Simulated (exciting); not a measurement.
# Core excitons at the Cl L₂,₃ edge of TlCl, part 2 of 3

How far do the exchange and direct terms reshape the Cl L₂,₃ edge of TlCl?

exciting sodium; X-ray absorption, core-level Bethe-Salpeter equation, exchange and statically screened direct term, Tamm-Dancoff, all-electron LAPW+lo PBE.

So far. Step 3 (A richer basis for the empty states): Against the first ground state the total energy moves by -5 meV an atom and the gap by -0.02 eV.

The database entry behind the starting cell differs from later determinations by our own check (0.1 to 0.3 % short, probably kX units), so it need not match the best structure at ambient conditions.

**4. Screening, kernels and BSE for Cl atom 2**

The absorber has 8 Tl at 3.32 Å (cubic, site symmetry m-3m).

File input.xml:

```
<input>
  <title>TlCl</title>
  <structure speciespath="." autormt="false" epslat="1.0e-5">
    <crystal>
      <basevect>7.2452099605 0.0000000000 0.0000000000</basevect>
      <basevect>0.0000000000 7.2452099605 0.0000000000</basevect>
      <basevect>0.0000000000 0.0000000000 7.2452099605</basevect>
    </crystal>
    <species speciesfile="Tl.xml" rmt="2.300">
      <atom coord="0.0000000000 0.0000000000 0.0000000000"/>
    </species>
    <species speciesfile="Cl.xml" rmt="2.300">
      <atom coord="0.5000000000 0.5000000000 0.5000000000"/>
    </species>
  </structure>
  <groundstate do="skip" xctype="GGA_PBE" ngridk="4 4 4" rgkmax="7" gmaxvr="14" nempty="8" swidth="0.001" maxscl="100" epsengy="1e-5"/>
  <xs xstype="BSE" ngridk="3 3 3" ngridq="3 3 3" vkloff="0.097 0.273 0.493" rgkmax="7" nempty="25" gqmax="3" lmaxapwwf="5" lmaxemat="3" broad="0.01654" tevout="true">
    <energywindow intv="6.359 8.038" points="456"/>
    <screening screentype="full" nempty="45"/>
    <BSE xas="true" xasspecies="2" xasatom="1" xasedge="L23" bsetype="singlet" nstlxas="1 21"/>
    <qpointset>
      <qpoint>0 0 0</qpoint>
    </qpointset>
    <plan>
      <doonly task="xsgeneigvec"/>
      <doonly task="writepmatxs"/>
      <doonly task="scrgeneigvec"/>
      <doonly task="scrwritepmat"/>
      <doonly task="screen"/>
      <doonly task="scrcoulint"/>
    </plan>
  </xs>
</input>
```

File input.xml for the exchange start (cutoff and plan only):

```
  gqmax="2.5"
  <plan>
    <doonly task="exccoulint"/>
  </plan>
```

File input.xml for the last start (plan only):

```
  <plan>
    <doonly task="bse"/>
  </plan>
```

The run is started by

```console
> OMP_NUM_THREADS=1 mpirun -n 2 exciting
> OMP_NUM_THREADS=1 mpirun -n 2 exciting
> OMP_NUM_THREADS=2 exciting
```

Numbers of over 12 decimals in the logs are rounded to 6 here.

Log:

```text
| EXCITING SODIUM started for task xsgeneigvec ( 301)                          =
One-shot GS runs for BSE calculations
One-shot GS runs for k+qmt/2 grids
Info(xsgeneigvec): Generating eigenvectors for Q-point      1
Info(xsgeneigvec): Generation of eigenvectors finished
| EXCITING SODIUM started for task writepmatxs ( 320)                          =
Info(writepmatxs): Momentum matrix elements finished
| EXCITING SODIUM started for task scrgeneigvec ( 401)                         =
One-shot GS runs for BSE calculations
One-shot GS runs for k+qmt/2 grids
Info(xsgeneigvec): Generating eigenvectors for Q-point      1
Using screening GS parameters.
Info(xsgeneigvec): Generation of eigenvectors finished
| EXCITING SODIUM started for task scrwritepmat ( 420)                         =
Info(writepmatxs): Momentum matrix elements finished
Info(scrwritepmat): Momentum matrix elements for screening finished
| EXCITING SODIUM started for task screen ( 430)                               =
Info(screenlauncher): Calculating screening for unshifted q-grid.
Info(screenlauncher): Number of q points:       4
Info(screenlauncher): lowest (partially)  unoccupied state:     14
Info(screenlauncher): highest (partially) occupied state  :     13
Info(screenlauncher): number of occupied states considered:   13
Info(screenlauncher): number of unoccupied states considered:   46
Info(screenlauncher): Starting loop over q-points
Info(screenlauncher): Screening for unshifted q-grid finished
Info(screenlauncher): Screening finished
| EXCITING SODIUM started for task scrcoulint ( 440)                           =
Info(scrcoulintlauncher): Setting up screened Coulomb interaction matrix W.
Info(scrcoulintlauncher): Using momentum transfer vectors from list :   1 to  1
Info(scrcoulintlauncher): Calculating screened Coulomb interaction matrix W
Info(scrcoulintlauncher): Momentum transfer list index: iqmt=  1
Info(scrcoulintlauncher): Momentum transfer: vqmtl=   0.000   0.000   0.000
Info(scrcoulintlauncher): Calculating RR block of W
Info(scrcoulint): Inspecting occupations...
Info(setranges_modxs): Number of non-reduced k-points:       27
Info(setranges_modxs): Number of states considered:       39
Info(setranges_modxs): Number of (partially) occupied states:       10
Info(setranges_modxs): Highest (partially) occupied states:       13
Info(setranges_modxs): Number of (partially) unoccupied states:       26
Info(setranges_modxs): Lowest (partially) unoccupied states:       14
Info(scrcoulint): Selecting transitions...
Info(select_transitions): Inspecting transitions in the  band interval:
  lowest occupied state:   5
  highest occupied state:  10
  lowest unoccupied state:  14
  highest unoccupied state:  34
  Opening gap with a scissor of:      0.000/H      0.000/eV
Info(select_transitions): Number of participating transitions:    3402
Info(scrcoulint): Size of file SCCLI will be about     0.089424 GB
Info(scrcoulint): Using q-grid
Info(scrcoulint): Number of reduced q-points:      4
Info(scrcoulint): Number of non-reduced q-points:     27
Info(scrcoulint): Calculating W(G1,G2,qr) fourier coefficients
Info(scrcoulint): Calculating W matrix elements
Info(scrcoulintlauncher): Screened coulomb interaction finished for iqmt=   1
| EXCITING SODIUM started for task exccoulint ( 441)                           =
Info(exccoulintlauncher): Setting up exchange interaction matrix V.
Info(exccoulintlauncher): Using momentum transfer vectors from list :   1 to  1
Info(exccoulintlauncher):Calculating exchange interaction matrix V
Info(exccoulintlauncher): Momentum transfer list index: iqmt=  1
Info(exccoulintlauncher): Momentum transfer: vqmtl=   0.000   0.000   0.000
Info(exccoulintlauncher): Calculating RR block of V
Info(exccoulint): Inspecting occupations...
Info(setranges_modxs): Number of non-reduced k-points:       27
Info(setranges_modxs): Number of states considered:       39
Info(setranges_modxs): Number of (partially) occupied states:       10
Info(setranges_modxs): Highest (partially) occupied states:       13
Info(setranges_modxs): Number of (partially) unoccupied states:       26
Info(setranges_modxs): Lowest (partially) unoccupied states:       14
Info(exccoulint): Selecting transitions...
Info(select_transitions): Inspecting transitions in the  band interval:
  lowest occupied state:   5
  highest occupied state:  10
  lowest unoccupied state:  14
  highest unoccupied state:  34
  Opening gap with a scissor of:      0.000/H      0.000/eV
Info(select_transitions): Number of participating transitions:    3402
Info(exccoulint): Size of file EXCLI will be about     0.089424 GB
Info(exccoulint): Generating plane wave matrix elements for momentum transfer iqmt=   1
  Timing (in seconds)	   :     414.932
Info(exccoulint): Generating V matrix elements
Info(exccoulint): Zeroing Coulomb potential at G+qmt index:  1
Info(exccoulintlauncher): Exchange interaction finished for iqmt=   1
| EXCITING SODIUM started for task bse ( 445)                                  =
Info(bselauncher): Init time:    1.189232
Info(bselauncher): Setting up and diagonalizing BSE Hamiltonian.
Info(bselauncher): Using momentum transfer vectors from list :   1 to  1
Info(bselauncher): Distributing qmt-points over   1 processes.
Info(bselauncher): BSE type: singlet
Info(bselauncher): Momentum transfer list index: iqmt=  1
Info(bselauncher): Momentum transfer: vqmtl=   0.000   0.000   0.000
Info(bse): Inspecting occupations...
Info(setranges_modxs): Number of non-reduced k-points:       27
Info(setranges_modxs): Number of states considered:       39
Info(setranges_modxs): Number of (partially) occupied states:       10
Info(setranges_modxs): Highest (partially) occupied states:       13
Info(setranges_modxs): Number of (partially) unoccupied states:       26
Info(setranges_modxs): Lowest (partially) unoccupied states:       14
Info(select_transitions): Inspecting transitions in the  band interval:
  lowest occupied state:   5
  highest occupied state:  10
  lowest unoccupied state:  14
  highest unoccupied state:  34
  Opening gap with a scissor of:      0.000/H      0.000/eV
Info(select_transitions): Number of participating transitions:    3402
Info(bse): Selecting transitions...
Info(bse):bsegap (eV):   185.319679
Info(bse): Assembling BSE matrix
  RR/RA blocks of global BSE-Hamiltonian:
  Size of the Hamiltonian:    3402
  Number of k-points:      27
  Distributing matrix to   1 processes
  Local matrix shape   3402 x  3402
Info(bse): max local RAM needed for BSE matrices ~     0.172460 GB
Info(setup_bse_block): Setting up RR part of hamiltonian
Info(setup_bse_block): Singlet spin state
Info(bse): Diagonalizing RR Hamiltonian (TDA)
Info(bse): Invoking Lapack routine ZHEEVR
      3402 eigen solutions found in the interval:
         i1=       1 i2=    3402
Info(bse): Writing excition energies and oscillator strengths to text file.
Info(makespectrum_dist): Making spectrum using formula for coupling with time reversed AR basis.
Info(makespectrum_dist): Using formalism for vanishing momentum transfer.
Info(writederived): Writing quantities derived from the macroscopic dielectric function.
Info(bselauncher): Spectrum finished for iqmt=  1
Info(bselauncher): All done for BSE type singlet
```

Run time: 8.9 min. Hardware: 2 MPI ranks of Arm Neoverse V2, shared host.

Wall time by task: xsgeneigvec 5 s, writepmatxs 4.3 s, scrgeneigvec 2.8 s, scrwritepmat 2.1 s, screen 15 s, scrcoulint 54 s, exccoulint 7 min, bse 29 s.

The Cl L₂,₃ spectrum of Cl atom 2 (energy from the Kohn–Sham onset, core level to the lowest empty state found on the meshes used, 185.03 eV; the ground-state mesh sets it, and the shifted mesh has its lowest transition 0.29 eV above it; Im ε scaled to the maximum of the singlet run; cut below the end of the band set):

| E (eV) | Im ε |
| --- | --- |
| -1.0 | 0.03 |
| 0.0 | 0.07 |
| 1.0 | 0.10 |
| 2.0 | 0.10 |
| 3.0 | 0.12 |
| 4.0 | 0.14 |
| 5.0 | 0.19 |
| 6.0 | 0.40 |
| 7.0 | 0.39 |
| 8.0 | 0.89 |
| 9.0 | 0.65 |
| 10.0 | 0.83 |
| 11.0 | 0.79 |
| 12.0 | 0.90 |
| 13.0 | 0.80 |
| 14.0 | 0.69 |
| 15.0 | 0.56 |
| 16.0 | 0.47 |
| 17.0 | 0.50 |
| 18.0 | 0.59 |
| 19.0 | 0.60 |
| 20.0 | 0.54 |

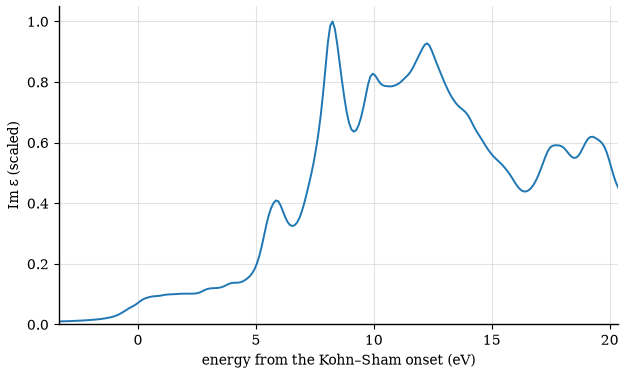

The Cl L₂,₃ edge of Cl atom 2.

Maxima (height): 5.8 eV (0.41), 8.3 eV (1.00), 10.0 eV (0.83), 12.3 eV (0.93), 17.8 eV (0.59) and 19.3 eV (0.62).

The Hamiltonian has 3402 rows. The lowest groups of eigenvalues and the brightest ones, on the scale above (the program counts from the shifted mesh's onset, 0.29 eV higher). Core spinors bring spin-forbidden partners, so dark means forbidden by spin or by symmetry, and the shifted mesh splits states that symmetry would keep together:

```
energy (eV)  states within 10 meV  relative strength
     -0.389                     4              0.087
      0.150                     4              0.025
      0.175                     4               0.11
      0.273                     6              0.028
      0.286                     2             0.0031
      0.524                     2              0.013
      5.882                     3               0.65
      8.114                     4               1.00
      8.190                     5               0.67
      8.214                     3               0.51
      9.817                     1               0.53
      9.897                     4               0.81
     12.238                     8               0.62
```

**5. Independent particles**

Changes to input.xml since step 4:

```diff
@@ -19,3 +19,3 @@
     <screening screentype="full" nempty="45"/>
-    <BSE xas="true" xasspecies="2" xasatom="1" xasedge="L23" bsetype="singlet" nstlxas="1 21"/>
+    <BSE xas="true" xasspecies="2" xasatom="1" xasedge="L23" bsetype="IP" nstlxas="1 21"/>
     <qpointset>
@@ -24,8 +24,3 @@
     <plan>
-      <doonly task="xsgeneigvec"/>
-      <doonly task="writepmatxs"/>
-      <doonly task="scrgeneigvec"/>
-      <doonly task="scrwritepmat"/>
-      <doonly task="screen"/>
-      <doonly task="scrcoulint"/>
+      <doonly task="bse"/>
     </plan>
```

The run is started by

```console
> OMP_NUM_THREADS=2 exciting
```

Log:

```text
| EXCITING SODIUM started for task bse ( 445)                                  =
Info(bselauncher): Init time:    1.186943
Info(bselauncher): Setting up and diagonalizing BSE Hamiltonian.
Info(bselauncher): Using momentum transfer vectors from list :   1 to  1
Info(bselauncher): Distributing qmt-points over   1 processes.
Info(bselauncher): BSE type: IP
Info(bselauncher): Momentum transfer list index: iqmt=  1
Info(bselauncher): Momentum transfer: vqmtl=   0.000   0.000   0.000
Info(bse): Inspecting occupations...
Info(setranges_modxs): Number of non-reduced k-points:       27
[...]
highest unoccupied state:  34
  Opening gap with a scissor of:      0.000/H      0.000/eV
Info(select_transitions): Number of participating transitions:    3402
Info(bse): Selecting transitions...
Info(bse):bsegap (eV):   185.319679
Info(bse): IP requested, nothing much to do
Info(bse): Writing excition energies and oscillator strengths to text file.
Info(makespectrum_dist): Making spectrum using formula for coupling with time reversed AR basis.
Info(makespectrum_dist): Using formalism for vanishing momentum transfer.
Info(writederived): Writing quantities derived from the macroscopic dielectric function.
Info(bselauncher): Spectrum finished for iqmt=  1
Info(bselauncher): All done for BSE type IP
```

The job ended after 3 s (2 threads).

Maxima (height): 9.6 eV (0.44) and 14.1 eV (0.86); the curve is highest at the end of the window. Against the singlet run the r.m.s. difference is 45 %. Moving the earlier curve by +3.4 eV leaves 26 %. The highest maximum lies at 14.1 eV (0.86), against 8.3 eV (1.00).

**6. Exchange alone**

Changes to input.xml since step 5:

```diff
@@ -19,3 +19,3 @@
     <screening screentype="full" nempty="45"/>
-    <BSE xas="true" xasspecies="2" xasatom="1" xasedge="L23" bsetype="IP" nstlxas="1 21"/>
+    <BSE xas="true" xasspecies="2" xasatom="1" xasedge="L23" bsetype="RPA" nstlxas="1 21"/>
     <qpointset>
```

The run is started by

```console
> OMP_NUM_THREADS=2 exciting
```

Log:

```text
| EXCITING SODIUM started for task bse ( 445)                                  =
Info(bselauncher): Init time:    1.188765
Info(bselauncher): Setting up and diagonalizing BSE Hamiltonian.
Info(bselauncher): Using momentum transfer vectors from list :   1 to  1
Info(bselauncher): Distributing qmt-points over   1 processes.
Info(bselauncher): BSE type: RPA
Info(bselauncher): Momentum transfer list index: iqmt=  1
Info(bselauncher): Momentum transfer: vqmtl=   0.000   0.000   0.000
Info(bse): Inspecting occupations...
Info(setranges_modxs): Number of non-reduced k-points:       27
[...]
Info(setup_bse_block): Setting up RR part of hamiltonian
Info(setup_bse_block): Using RPA approximation
Info(bse): Diagonalizing RR Hamiltonian (TDA)
Info(bse): Invoking Lapack routine ZHEEVR
      3402 eigen solutions found in the interval:
         i1=       1 i2=    3402
Info(bse): Writing excition energies and oscillator strengths to text file.
Info(makespectrum_dist): Making spectrum using formula for coupling with time reversed AR basis.
Info(makespectrum_dist): Using formalism for vanishing momentum transfer.
Info(writederived): Writing quantities derived from the macroscopic dielectric function.
Info(bselauncher): Spectrum finished for iqmt=  1
Info(bselauncher): All done for BSE type RPA
```

Wall time 30 s (2 threads).

Maxima (height): 9.7 eV (0.41) and 14.1 eV (0.84); the curve is highest at the end of the window. The spectrum differs from the independent-particle run by 4 % r.m.s.

**7. Broadening**

Changed against the first singlet run: half width (eV) from 0.45 to 0.11.

Changes to input.xml since step 6:

```diff
@@ -16,6 +16,6 @@
   <groundstate do="skip" xctype="GGA_PBE" ngridk="4 4 4" rgkmax="7" gmaxvr="14" nempty="8" swidth="0.001" maxscl="100" epsengy="1e-5"/>
-  <xs xstype="BSE" ngridk="3 3 3" ngridq="3 3 3" vkloff="0.097 0.273 0.493" rgkmax="7" nempty="25" gqmax="3" lmaxapwwf="5" lmaxemat="3" broad="0.01654" tevout="true">
-    <energywindow intv="6.359 8.038" points="456"/>
+  <xs xstype="BSE" ngridk="3 3 3" ngridq="3 3 3" vkloff="0.097 0.273 0.493" rgkmax="7" nempty="25" gqmax="3" lmaxapwwf="5" lmaxemat="3" broad="0.00404" tevout="true">
+    <energywindow intv="6.359 8.038" points="1246"/>
     <screening screentype="full" nempty="45"/>
-    <BSE xas="true" xasspecies="2" xasatom="1" xasedge="L23" bsetype="RPA" nstlxas="1 21"/>
+    <BSE xas="true" xasspecies="2" xasatom="1" xasedge="L23" bsetype="singlet" nstlxas="1 21"/>
     <qpointset>
```

The run is started by

```console
> OMP_NUM_THREADS=2 exciting
```

Log:

```text
| EXCITING SODIUM started for task bse ( 445)                                  =
Info(bselauncher): Init time:    1.189728
Info(bselauncher): Setting up and diagonalizing BSE Hamiltonian.
Info(bselauncher): Using momentum transfer vectors from list :   1 to  1
Info(bselauncher): Distributing qmt-points over   1 processes.
Info(bselauncher): BSE type: singlet
Info(bselauncher): Momentum transfer list index: iqmt=  1
Info(bselauncher): Momentum transfer: vqmtl=   0.000   0.000   0.000
Info(bse): Inspecting occupations...
[...]
Info(setup_bse_block): Setting up RR part of hamiltonian
Info(setup_bse_block): Singlet spin state
Info(bse): Diagonalizing RR Hamiltonian (TDA)
Info(bse): Invoking Lapack routine ZHEEVR
      3402 eigen solutions found in the interval:
         i1=       1 i2=    3402
Info(bse): Writing excition energies and oscillator strengths to text file.
Info(makespectrum_dist): Making spectrum using formula for coupling with time reversed AR basis.
Info(makespectrum_dist): Using formalism for vanishing momentum transfer.
Info(writederived): Writing quantities derived from the macroscopic dielectric function.
Info(bselauncher): Spectrum finished for iqmt=  1
Info(bselauncher): All done for BSE type singlet
```

Elapsed: 30 s, on 2 threads.

The spectrum differs from the singlet run by 27 % r.m.s. The highest maximum lies at 8.2 eV (2.23), against 8.3 eV (1.00). Only the width of each line changes; the area stays. A table step wider than the lines misses their tops.

| E (eV) | first run | this run |
| --- | --- | --- |
| -1.0 | 0.03 | 0.01 |
| 0.0 | 0.07 | 0.05 |
| 1.0 | 0.10 | 0.08 |
| 2.0 | 0.10 | 0.08 |
| 3.0 | 0.12 | 0.12 |
| 4.0 | 0.14 | 0.15 |
| 5.0 | 0.19 | 0.08 |
| 6.0 | 0.40 | 0.58 |
| 7.0 | 0.39 | 0.26 |
| 8.0 | 0.89 | 1.04 |
| 9.0 | 0.65 | 0.43 |
| 10.0 | 0.83 | 1.02 |
| 11.0 | 0.79 | 0.83 |
| 12.0 | 0.90 | 0.94 |
| 13.0 | 0.80 | 0.85 |
| 14.0 | 0.69 | 0.82 |
| 15.0 | 0.56 | 0.55 |
| 16.0 | 0.47 | 0.39 |
| 17.0 | 0.50 | 0.46 |
| 18.0 | 0.59 | 0.69 |
| 19.0 | 0.60 | 0.73 |
| 20.0 | 0.54 | 0.59 |

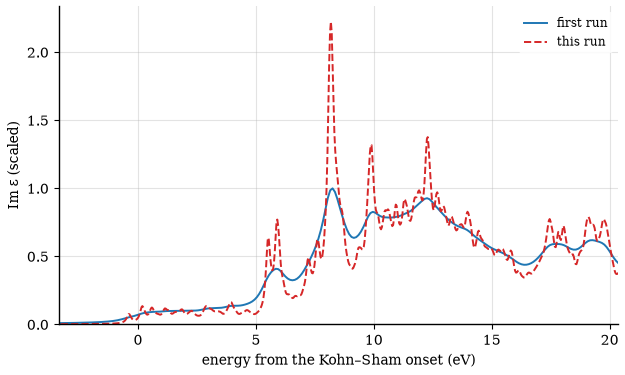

This run beside the first singlet run.

(Part 2 of 3 ends here.)

[Banner, clock and machine lines of the logs are left out without a mark of their own.]

[Logs are printed without paths, hosts, clocks, repeated set-up lines and the standing remarks that a program may print on its own settings, such as how far it seeks lower states.]

[Hosts, paths, dates, database ids (printed as entryN), source tags and the programs' standing remarks are cut or masked in the printed files.]
